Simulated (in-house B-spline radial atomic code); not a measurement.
# Nb⁴⁺: ionisation energy by several methods

How far do functionals differ on the ionisation energy of Nb⁴⁺? Each run solves Nb⁴⁺ and then the next ion ([Ar] 3d10 4s2 4p6).

Method: scalar-relativistic (X2C), several functionals, spin-polarised, exact exchange averaged over the configuration; spherical all-electron atom at the radial basis limit. Code: in-house B-spline radial atomic code version 1.

### 1 What is computed

| Property | Result |
| --- | --- |
| element | niobium (Z = 41) |
| charge | +4 |
| electrons | 37 |
| configuration | [Kr] 4d1 |
| nucleus | Fermi, rms radius 4.324 fm |

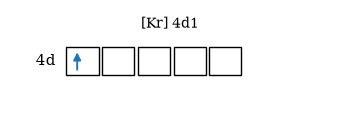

Occupation of the outer shells (arrows by Hund's rule).

Where spins are not typed, each open shell is filled with up spins first.

### 2 B3LYP, a global hybrid

The run's settings:

```ini
Z = 41
electrons = 37.0
configuration = [Kr] 4d1
hamiltonian = x2c
method = b3lyp
spin_polarised = True
nucleus = fermi
rms_radius = 4.324
mass_number = 93
atomic_mass = 92.90637317
speed_of_light = 137.035999084
exact_exchange = averaged over the configuration
```

Command:

```
python run_scf.py task.json out
```

One command runs all members of the session, one after another, from task.json.

### 3 ωB97X, a range-separated hybrid

Settings: those of step 2 with these lines changed.

```diff
@@ -4,3 +4,3 @@
 hamiltonian = x2c
-method = b3lyp
+method = wb97x
 spin_polarised = True
```

### 4 LC-ωPBE, a range-separated hybrid

Settings: those of step 3 with these lines changed.

```diff
@@ -4,3 +4,3 @@
 hamiltonian = x2c
-method = wb97x
+method = lc_wpbe
 spin_polarised = True
```

### 5 M06-2X, a global hybrid

Settings: those of step 4 with these lines changed.

```diff
@@ -4,3 +4,3 @@
 hamiltonian = x2c
-method = lc_wpbe
+method = m062x
 spin_polarised = True
```

### 6 HSE06, a range-separated hybrid

Settings: those of step 5 with these lines changed.

```diff
@@ -4,3 +4,3 @@
 hamiltonian = x2c
-method = m062x
+method = hse06
 spin_polarised = True
```

### 7 TPSSh, a global hybrid

Settings: those of step 6 with these lines changed.

```diff
@@ -4,3 +4,3 @@
 hamiltonian = x2c
-method = hse06
+method = tpssh
 spin_polarised = True
```

Before running: The tabulated ionisation energy is 50.5728 ± 0.0025 eV (measured; NIST Atomic Spectra Database). What does each method give, and which comes nearest?

**Answer**, as computed:

| method | rung | total energy (hartree) | ΔSCF (eV) | −ε highest (eV) | ΔSCF less tabulated (eV) |
| --- | --- | --- | --- | --- | --- |
| B3LYP | global hybrid | -3816.3313 | 50.584 | 45.300 (4d up) | +0.011 |
| M06-2X | global hybrid | -3816.5957 | 50.603 | 47.653 (4d up) | +0.030 |
| TPSSh | global hybrid | -3816.1451 | 50.354 | 44.407 (4d up) | -0.219 |
| ωB97X | range-separated hybrid | -3816.4110 | 50.229 | 48.012 (4d up) | -0.344 |
| LC-ωPBE | range-separated hybrid | -3815.9125 | 50.582 | 48.669 (4d up) | +0.009 |
| HSE06 | range-separated hybrid | -3815.9382 | 50.493 | 45.196 (4d up) | -0.080 |

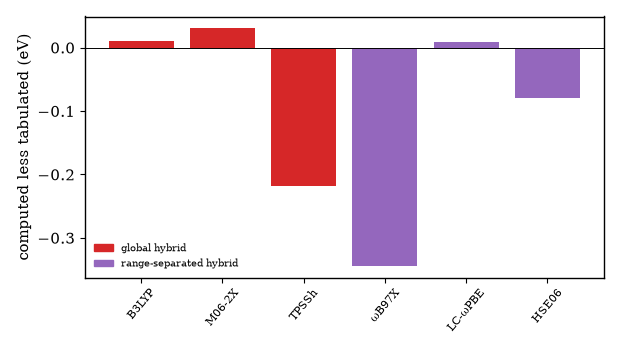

Error of each method against the tabulated value; one colour a rung.

Against the tabulated ionisation energy, 50.5728 ± 0.0025 eV (measured; NIST Atomic Spectra Database), the best here is LC-ωPBE (+0.009 eV) and the worst ωB97X (-0.344 eV, or 0.68 %). Relativistic terms that these runs lack can be as large as the gaps between close methods, so the nearest may be so by luck. Spin-orbit coupling is left out. Open shells are averaged (over orientations, and over spins where the run is restricted), while tables refer to the lowest levels.

**Sources of the measured values.**

NIST Atomic Spectra Database reports: ionisation energy of Nb⁴⁺ 50.5728 eV.

Cost: 6 timed runs behind this needed 0.78 to 7.1 s of wall time each (median 2 s), on one thread (processor not recorded).
